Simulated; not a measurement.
# RaF2 (Fm-3m): phonons and vibrational spectra, part 2 of 2

How does RaF2 (Fm-3m) vibrate, and is this structure a minimum?

DFT PBEsol, scalar-relativistic, plane waves, PAW.

So far. Step 3 (Relaxing to small forces for the phonons): The forces vanish by symmetry. The volume is held at 21.52 Å³/atom, so a pressure of -0.96 GPa remains at this level. Step 4 (Zone-centre response): Before it was imposed, the acoustic sum rule was missed by 1.3e-4 eV/Å² and the charge sum rule by 7.6e-6 e. Small misses are needed for a sound result but don't prove that mesh and cutoff are converged. The lowest optical mode is real, 159 cm⁻¹.

The database entry behind the starting cell is an old determination (1936), so it need not match the best structure at ambient conditions.

## 5. The dispersion

Stability and thermal properties need the whole zone. Linear response on a 4×4×4 q mesh gives force constants as far as a supercell of that size would, and the tensors from the zone-centre run are typed in so that the long-range dipole term is interpolated apart.

File input.yaml:

```yaml
crystal:
  lattice:
    - [0.0, 3.184, 3.184]
    - [3.184, 0.0, 3.184]
    - [3.184, 3.184, 0.0]
  atoms:
    - { symbol: Ra, position: [0.0, 0.0, 0.0] }
    - { symbol: F, position: [0.25, 0.25, 0.25] }
    - { symbol: F, position: [0.75, 0.75, 0.75] }
kpoints:
  mp_grid: { grid: [8, 8, 8] }
hamiltonian:
  xc: pbesol
scf:
  occupations: { method: fixed }
output:
  eigenvalues: true
phonons:
  method: dfpt
  qmesh: [4, 4, 4]
  temperatures: { t_max: 400, t_step: 50 }
  qpath:
    path:
      - [[0.0, 0.0, 0.0], [0.5, 0.0, 0.5], [0.625, 0.25, 0.625]]
      - [[0.375, 0.375, 0.75], [0.0, 0.0, 0.0], [0.5, 0.5, 0.5], [0.5, 0.25, 0.75], [0.5, 0.0, 0.5]]
    npoints: 10
  non_analytic_term:
    high_frequency_dielectric_tensor: [[2.427, 0.0, 0.0], [0.0, 2.427, 0.0], [0.0, 0.0, 2.427]]
    born_effective_charges:
      - { species: Ra, tensor: [[2.6402, 0.0, 0.0], [0.0, 2.6402, 0.0], [0.0, 0.0, 2.6402]] }
      - { species: F, tensor: [[-1.3201, 0.0, 0.0], [0.0, -1.3201, 0.0], [0.0, 0.0, -1.3201]] }
      - { species: F, tensor: [[-1.3201, 0.0, 0.0], [0.0, -1.3201, 0.0], [0.0, 0.0, -1.3201]] }
    source: "zone-centre run at this cell"
```

Run with:

```bash
$ dft run input.yaml --threads 8 --pin off --max-ram 16384MiB --backend cpu --events-out ev --progress --plain --runs-dir out
```

Numbers of over 12 decimals in the logs are rounded to 6 here.

The program printed:

```text
Warning: phonons: the dynamical matrix that this run interpolates holds no multipole term above the dipole-dipole one, and a site of this crystal is no centre of inversion, so its interpolated transverse optical and acoustic branches and sound speeds can stay off near Gamma, and the density of states and the thermodynamics with them. What a run solves at a wave vector of phonons.qpoints, Gamma apart, where the deck admits one, is free of this, and under fd what a larger phonons.supercell samples
[...]
Crystal: 3 atoms, lattice volume = 64.558 Å³
Basis set: ecut = 540 eV, 1837 PW (Γ), exchange–correlation on 80×80×80 points (8 copies of the dense FFT grid, shifted against one another)
Bands: 21, of which v1, the nominal top of the filled ones, is band 17 counted from 1 (16 counted from 0)
Symmetry: 48 space group operations
k-points: 29 of 512
[...]
SCF iter   1: F=—  HF=-16800.465902 eV  |F-HF|=—  |Δ(HF+E_count)|=         —  Δρ=2.34e-1  dr2=3.30e1  ethr=3.10e-3  ⟨swp⟩=6.1  Hψ=2766  notcnv=0  defer=43
[...]
SCF iter  11: F=-16792.041591 eV  HF=-16792.041591 eV  |F-HF|=7.28e-12  |Δ(HF+E_count)|=  2.91e-11  Δρ=2.39e-8  dr2=1.95e-13  ethr=1.00e-12  ⟨swp⟩=11.3  Hψ=4717  notcnv=0
SCF 1 converged in 11 iterations: F = -16792.041591 eV  dr2 = 1.95e-13
[...]
NSCF: frozen V_eff on 29 k-points
[...]
DFPT response loops at q = (0, 0, 0) (fractional): preconditioner auto → none (the input reference at scf.mixing.eps_inf says where Resta's filter doesn't serve); β = 0.50; Broyden in place of MSR1
[...]
SCF converged after 11 iterations
Free energy (F): -16792.041591 eV
[...]
Internal energy: -16792.041591 eV  (E = F + TS)
E sigma→0 (E₀):  -16792.041591 eV
Fermi energy:    4.665926 eV
[...]
--- Band table (eV; the first three rows and the last of 29) ---
  k-point 0: bands = [... 13 lower, 3.1845, 4.4930, 4.4930, 4.4930, 10.6069, 14.3775, 14.3775, 16.4907]
  k-point 1: bands = [... 13 lower, 3.3569, 4.3725, 4.4876, 4.4876, 11.0044, 14.3179, 14.3179, 16.2490]
  k-point 2: bands = [... 13 lower, 3.7597, 4.1413, 4.4876, 4.4876, 11.9416, 14.2267, 14.2267, 15.5856]
  k-point 28: bands = [... 13 lower, 4.2968, 4.3133, 4.3630, 4.3630, 12.1090, 14.8371, 14.9076, 14.9076]
--- Phonons (Γ-DFPT): 2 representative perturbations + reference (Σ response iterations 7) ---
  ASR residual: 1.277e-4 → 0.000e0 eV/Å²; symmetrization residual: 2.855e-6 eV/Å²
  ASR residual per site (eV/Å²): 1.28e-4 8.90e-6 8.90e-6
  Γ frequencies (cm⁻¹): 0.00 0.00 0.00 158.72 158.72 158.72 221.27 221.27 221.27
--- Phonons (arbitrary-q DFPT): 8 irreducible q on the 4×4×4 mesh ---
  q = [0.0000, 0.0000, 0.0000] (star 1, of the zone-centre solve; hermiticity 1.89e-6, symmetrization 1.43e-12): -0.00 0.00 0.00 158.72 158.72 158.72 221.27 221.27 221.27
  q = [0.0000, 0.0000, 0.2500] (star 8, 2 solved perturbations on 288 of 512 k-point pairs; hermiticity 1.16e-6, symmetrization 1.06e-11): 36.19 36.19 73.99 164.88 164.88 206.83 212.57 212.57 289.32
[...]
q = [0.0000, 0.2500, 0.2500] (star 6, 4 solved perturbations in 528 linear systems a pass and spin channel, the states on 164 of 512 k-point pairs; hermiticity 1.11e-6, symmetrization 1.65e-12): 46.00 46.00 81.39 158.13 158.13 186.83 213.82 213.82 300.17
[...]
sum rule: each row above includes the acoustic sum rule's correction from the zone centre's row sums; it moved no ω² by more than (0.39 cm⁻¹)²
  mesh force constants: q→R imaginary residual 2.22e-18; ASR residual 1.277e-4 → 0.000e0 eV/Å²; symmetrization residual 7.994e-15 eV/Å²
  interpolated dispersion: 63 rows × 9 modes
  density of states and harmonic sums: on the 20×20×20 q-mesh, interpolated from the force constants of a 4×4×4 supercell (with the dipole–dipole term of supplied tensors)
  largest difference from the sums on the solved wave vectors: F 3.96e-3 eV, S 1.40e-5 and C_V 3.92e-6 eV/K
  zero-point energy: 0.087875 eV/cell   skipped modes (ω ≤ 0): 3   left out of the sums: 4.17e-5 of the cell's modes: C_V's classical limit lies that fraction below 3 k_B per atom; for a crystal, a wire or a layer, F and S can be off by more, and a phonons.interpolated_qmesh denser along its periods is the remedy for the sampling
```

Wall time 83 s (8 threads of Intel Xeon 6975P-C (Granite Rapids), shared host); peak memory 2.7 GiB.

This step gave:

```
sum-rule residual before enforcement                       : 1.28e-4 eV/Å²
lowest frequency on the path                               : 0 cm⁻¹
highest frequency on the path or at a solved wavevector    : 304.1 cm⁻¹
mean frequency                                             : 157.5 cm⁻¹
Debye temperature (second moment)                          : 321 K
logarithmic mean frequency                                 : 137.7 cm⁻¹
lowest mode on the q mesh (acoustic modes at Γ apart)      : 36.19 cm⁻¹
zero-point energy per atom                                 : 29.29 meV
heat capacity at 300 K                                     : 23.59 J/(mol atoms K)
vibrational entropy at 300 K                               : 36 J/(mol atoms K)
edges of the widest gap between branches, on path and mesh : 221.3, 268.6 cm⁻¹
```

Frequencies (cm⁻¹) solved at each irreducible wavevector; negative means imaginary. Frequencies by wavevector, by row:

| q in reciprocal lattice units | star | mode 1 | mode 2 | mode 3 | mode 4 | mode 5 | mode 6 | mode 7 | mode 8 | mode 9 |
| --- | --- | --- | --- | --- | --- | --- | --- | --- | --- | --- |
| 0 0 0 | 1 | 0 | 0 | 0 | 158.7 | 158.7 | 158.7 | 221.3 | 221.3 | 221.3 |
| 0 0 0.25 | 8 | 36.2 | 36.2 | 74 | 164.9 | 164.9 | 206.8 | 212.6 | 212.6 | 289.3 |
| 0 0 -0.5 | 4 | 50.3 | 50.3 | 107.5 | 173.4 | 173.4 | 196.3 | 201.4 | 201.4 | 268.6 |
| 0 0.25 0.25 | 6 | 46 | 46 | 81.4 | 158.1 | 158.1 | 186.8 | 213.8 | 213.8 | 300.2 |
| 0 0.25 -0.5 | 24 | 60 | 74.5 | 102.9 | 158.1 | 165.4 | 168.4 | 201.1 | 210.7 | 283.6 |
| 0 0.25 -0.25 | 12 | 52.4 | 71.7 | 94.3 | 155.8 | 177.4 | 181.7 | 193.6 | 218.3 | 279.8 |
| 0 -0.5 -0.5 | 3 | 68.8 | 68.8 | 115.6 | 135.9 | 163.3 | 163.3 | 200.5 | 200.5 | 295.6 |
| 0.25 -0.5 -0.25 | 6 | 71.7 | 94.5 | 94.5 | 141 | 159.1 | 183.5 | 183.5 | 217.4 | 281.4 |

Interpolated from a 4×4×4 q mesh, with the LO-TO term (at Γ the limit along the path; where Γ stands inside the path, tables give the limit on arrival). The phonon branches at the labelled points (cm⁻¹):

| point | branch 1 | branch 2 | branch 3 | branch 4 | branch 5 | branch 6 | branch 7 | branch 8 | branch 9 |
| --- | --- | --- | --- | --- | --- | --- | --- | --- | --- |
| Γ | 0 | 0 | 0 | 159 | 159 | 221 | 221 | 221 | 304 |
| X | 69 | 69 | 116 | 136 | 163 | 163 | 200 | 200 | 296 |
| U | 64 | 87 | 103 | 144 | 161 | 173 | 195 | 210 | 285 |
| jump to K | 64 | 87 | 103 | 144 | 161 | 173 | 195 | 210 | 285 |
| Γ | 0 | 0 | 0 | 159 | 159 | 221 | 221 | 221 | 304 |
| L | 50 | 50 | 108 | 173 | 173 | 196 | 201 | 201 | 269 |
| W | 72 | 94 | 94 | 141 | 159 | 184 | 184 | 217 | 281 |
| X | 69 | 69 | 116 | 136 | 163 | 163 | 200 | 200 | 296 |

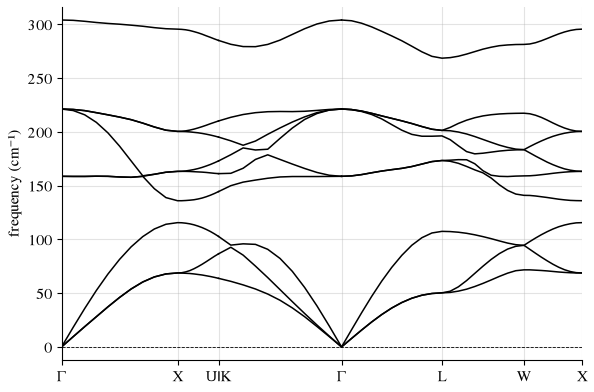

Phonon branches along the path.

The phonon density of states has structure finer than the step of the table below, so its rows give means over 20 cm⁻¹, whole bins alone (the curve runs from 2.5 to 302 cm⁻¹). Peaks (cm⁻¹: height): 62.5: 0.0603, 102.5: 0.0638, 162.5: 0.127, 212.5: 0.113, 282.5: 0.0601.

Tetrahedra on a 20×20×20 mesh, mean over bins of 5 cm-1. Interpolated from a 4×4×4 q mesh. Phonon density of states against wavenumber; means over each step:

| wavenumber (cm⁻¹) | phonon density of states (1/cm⁻¹/cell) |
| --- | --- |
| 20 | 0.00387 |
| 40 | 0.0206 |
| 60 | 0.0546 |
| 80 | 0.0300 |
| 100 | 0.0381 |
| 120 | 0.00261 |
| 140 | 0.0106 |
| 160 | 0.0821 |
| 180 | 0.0524 |
| 200 | 0.0570 |
| 220 | 0.0479 |
| 240 | 0 |
| 260 | 8.9e-4 |
| 280 | 0.0361 |

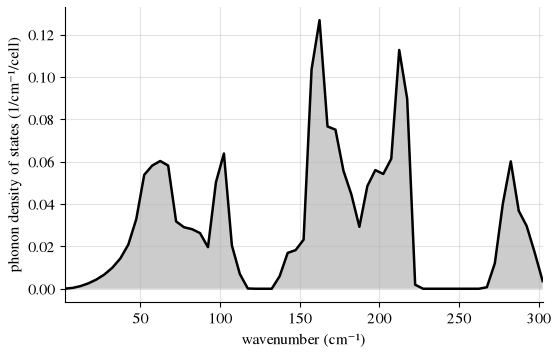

Phonon density of states, plotted against wavenumber.

The partial phonon density of states has structure finer than the step of the table below, so its rows give means over 25 cm⁻¹, whole bins alone (the curve runs from -10 to 323 cm⁻¹). Peaks (cm⁻¹: height): F 161.5: 0.127, 213.8: 0.113, 280.8: 0.0573; Ra 65.3: 0.0575, 100.9: 0.0594, 159.5: 0.00725.

Phonopy on the run's constants, 15x15x15 mesh, Gaussian sigma 2.4 cm-1. Interpolated from a 4×4×4 q mesh. Partial phonon density of states against wavenumber; means over each step; values in 1/cm⁻¹/cell:

| wavenumber (cm⁻¹) | F | Ra |
| --- | --- | --- |
| 25 | 7.3e-4 | 0.00560 |
| 50 | 0.00259 | 0.0378 |
| 75 | 0.00151 | 0.0364 |
| 100 | 0.00113 | 0.0331 |
| 125 | 7.0e-4 | 8.3e-4 |
| 150 | 0.0439 | 0.00204 |
| 175 | 0.0630 | 0.00226 |
| 200 | 0.0579 | 2.6e-4 |
| 225 | 0.0295 | 5.7e-5 |
| 250 | 1.7e-6 | 0 |
| 275 | 0.0256 | 5.7e-4 |
| 300 | 0.0130 | 8.1e-4 |

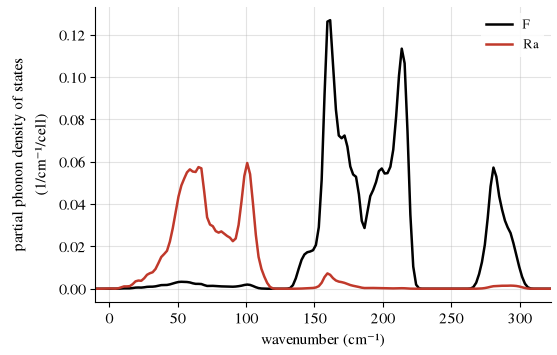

Partial phonon density of states against wavenumber.

Harmonic thermodynamic functions per atom, from the density of states. Interpolated from a 4×4×4 q mesh. Thermodynamic functions, by row:

| T (K) | F_vib (meV/atom) | S (J/mol-atom/K) | C_V (J/mol-atom/K) |
| --- | --- | --- | --- |
| 0 | 29.29 | 0 | 0 |
| 50 | 28.48 | 4.694 | 8.04 |
| 100 | 23.86 | 13.12 | 16.37 |
| 200 | 2.75 | 26.71 | 22.08 |
| 300 | -30.02 | 36 | 23.59 |
| 400 | -71.05 | 42.88 | 24.16 |

Harmonic mean-square displacement, third of the trace. Interpolated from a 4×4×4 q mesh. Mean square displacements, by row:

| T (K) | Ra1 U_eq (Å²) | F2 U_eq (Å²) | F3 U_eq (Å²) |
| --- | --- | --- | --- |
| 0 | 0.00113 | 0.00491 | 0.00491 |
| 100 | 0.00313 | 0.00667 | 0.00667 |
| 300 | 0.00892 | 0.01505 | 0.01505 |
| 600 | 0.01776 | 0.02906 | 0.02906 |

Symmetry leaves 8 wavevectors to solve. The lowest mode among them, the acoustic zeros apart, lies at q = (0, 0, 0.25) and is real, 36.2 cm⁻¹.

## 6. Outcome

| Property | Result |
| --- | --- |
| space group (within 0.01 Å) | Fm-3m |
| volume per atom | 21.5 Å³ |
| gap on the k-mesh | 5.94 eV |
| highest optical mode at the zone centre (no LO-TO term) | 221 cm⁻¹ |
| top of the zone-centre spectrum with the field | 304 cm⁻¹ |
| lowest optical zone-centre mode | 159 cm⁻¹ |
| mean high-frequency dielectric constant | 2.43 |
| mean static dielectric constant | 8.91 |
| largest Born charge (third of the trace) | 2.64 e |
| lowest mode on the q mesh (acoustic modes at Γ apart) | 36.2 cm⁻¹ |
| highest frequency on the path or at a solved wavevector | 304 cm⁻¹ |
| zero-point energy per atom | 29.3 meV |
| heat capacity at 300 K | 23.6 J/(mol atoms K) |
| vibrational entropy at 300 K | 36 J/(mol atoms K) |
| Debye temperature (second moment) | 321 K |
| imaginary modes on the 4×4×4 q mesh | none |

The structure is a minimum as far as tested: no mode is imaginary at the 8 irreducible wavevectors of the 4×4×4 mesh, and the softest away from the acoustic zeros lies at 36 cm⁻¹. Without the field, the optical modes at Γ span 159 to 221 cm⁻¹. The highest mode in this list at Γ, 221.3 cm⁻¹, is mostly motion of F (100 % of the kinetic energy). With the macroscopic field of the longitudinal modes the top of the zone-centre spectrum lies at 304 cm⁻¹, against 221 cm⁻¹ without it. Lattice motion raises the mean dielectric constant from 2.427 to 8.911. The strongest infrared line is at 159 cm⁻¹. On the path and the mesh, the widest gap between branches runs from 221 to 269 cm⁻¹. The volume was held at that of the database entry and not relaxed, so the modes belong to a cell under -0.96 GPa at this level. The program warns that the interpolation holds no quadrupole term, so branches close to Γ can be off in this crystal. Spin-orbit coupling is left out, which can matter for the heavy elements here. These are harmonic frequencies at zero temperature: anharmonic shifts, linewidths and thermal expansion are left out.

[Logs are printed without paths, hosts, clocks, repeated set-up lines and the standing remarks that a program may print on its own settings, such as how far it seeks lower states.]

[Hosts, paths, dates, database ids (printed as entryN), source tags and the programs' standing remarks are cut or masked in the printed files.]
